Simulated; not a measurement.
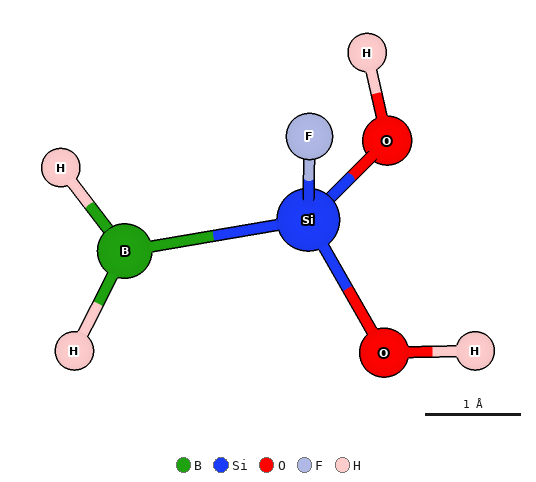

Figure 1. The structure (ball-and-stick view, seen at a tilt). Bond lengths as drawn: B–H 1.19 to 1.20 Å, B–Si 2.00 Å, F–Si 1.60 Å, H–O 0.96 Å and O–Si 1.63 to 1.64 Å.

BSiH4O2F: single-point calculation

BSiH4O2F, multiplicity 5, computed with UKS rPW86-PBE/x2c-TZVPPall.

Some settings of this run were made unusual or wrong on purpose. The geometry comes from this level: PBE0-D4/def2-TZVP.

Input file:
```yaml
crystal:
  periodic: [false, false, false]
  atoms:
    - {symbol: B, position_ang: [-0.435216, 0.357492, -1.532794]}
    - {symbol: Si, position_ang: [0.120045, 0.111776, 0.377612]}
    - {symbol: O, position_ang: [0.892299, -1.295766, 0.706443]}
    - {symbol: O, position_ang: [-1.163533, 0.176745, 1.373675]}
    - {symbol: F, position_ang: [1.140920, 1.309218, 0.693136]}
    - {symbol: H, position_ang: [-1.501153, 0.798840, -1.838423]}
    - {symbol: H, position_ang: [0.319085, 0.073559, -2.416566]}
    - {symbol: H, position_ang: [1.774755, -1.419022, 0.353724]}
    - {symbol: H, position_ang: [-1.058703, -0.159042, 2.266092]}
basis:
  gaussian: {orbitals: x2c-TZVPPall, final_grid: {core_spheres: 5, valence_spheres: 4, degree: 11}}
magnetization: {spin_polarized: true, initial_magnetization: 4}
hamiltonian: {xc: {name: rPW86-PBE}}
```

Run on 2 threads of Arm Neoverse V2, 23 GiB of memory available, shared host.

Command:
```bash
dft run in.yaml --threads 2 --pin off --events-out ev --progress --plain --max-ram 4352MiB
```

Log:
```
Functional definition: rPW86-PBE
  name "rPW86-PBE"
  cite "Murray, Lee & Langreth, J. Chem. Theory Comput. 5, 2754 (2009) doi:10.1021/ct900365q"
  cite "Perdew, Burke & Ernzerhof, Phys. Rev. Lett. 77, 3865 (1996) doi:10.1103/PhysRevLett.77.3865"
  parent pbe
  exchange = rpw86_x
  correlation = pbe_c
1166 factors; their error is unknown
mean field evaluation 1: about -15454.2106 eV, gradient 6.4e1 eV
mean field evaluation 2: about -15369.0643 eV, gradient 1.5e2 eV
mean field evaluation 4: about -15439.0614 eV, gradient 6.5e1 eV
mean field evaluation 8: about -15468.9800 eV, gradient 1.3e1 eV
mean field evaluation 16: about -15470.2872 eV, gradient 3.2e0 eV
mean field evaluation 32: about -15470.3526 eV, gradient 9.9e-3 eV
mean field evaluation 64: about -15464.8637 eV, gradient 2.2e1 eV
mean field evaluation 96: about -15468.3429 eV, gradient 3.7e0 eV
mean field evaluation 128: about -15470.1363 eV, gradient 1.2e-5 eV
mean field -15470.35264320 eV, -568.5249734559 hartree, gradient 4.4e-6 eV, S^2 6.005622; 8 other end points of the search recorded, 0 dependent functions left out
reference -15470.35284427 eV, -568.5249808452 hartree; 26, 22 occupied and 196, 200 virtual orbitals, 1166 factors
Total energy: -15470.35284427 eV, -568.5249808452 hartree
Relativity: scalar
```

What the run reported:

| quantity | value |
| --- | --- |
| outcome | converged |
| total energy | −15470.3528 eV |
| ⟨S²⟩ | 6.006 |
| SCF solution under orbital rotations | stable |
| wall time | 30 s (CPU time 58 s) |
| peak memory | 0.62 GiB |

The input was spoiled on purpose: spin. The program still converged; that alone doesn't make its numbers results for the intended system.
